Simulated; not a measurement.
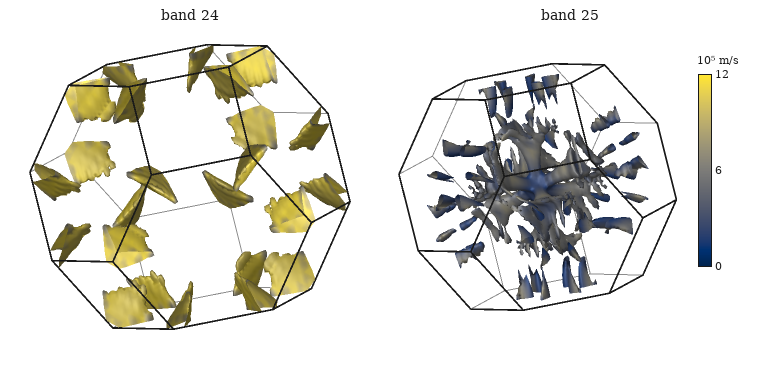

Fermi surface of RbTl$_{3}$ (space group Fm-3m, No. 225), coloured by the Fermi speed.

Theory: DFT r2SCAN, scalar-relativistic, plane waves, PAW; levels and slopes on a dense k mesh at the converged density. No spin polarisation. The levels come from a k mesh of 26×26×26 points. Cell and positions as given, without relaxation. The cell comes from a database of computed structures, not from a measurement.

Give the range and mean of the Fermi speed for each band.

Answer. Band 24: 8.6 to 11 × 10⁵ m/s over most of the sheet, 10 × 10⁵ m/s on average over states. Band 25: 1.7 to 7.0 × 10⁵ m/s over most of the sheet, 4.7 × 10⁵ m/s on average over states.

Which of these bands adds most to the density of states at the Fermi level?

Answer. Band 25, with 2.6 of 3.2 states/eV per cell.

Spin-orbit coupling is left out; with Rb and Tl it can split, shift or remove sheets.

Timing: the run behind this (4 atoms in its input) took 2.1 min (wall time) on one thread of Intel Xeon Platinum 8488C (Sapphire Rapids), with a peak memory of 1.7 GiB. The host was shared, so the time is rough. The program was a development build.
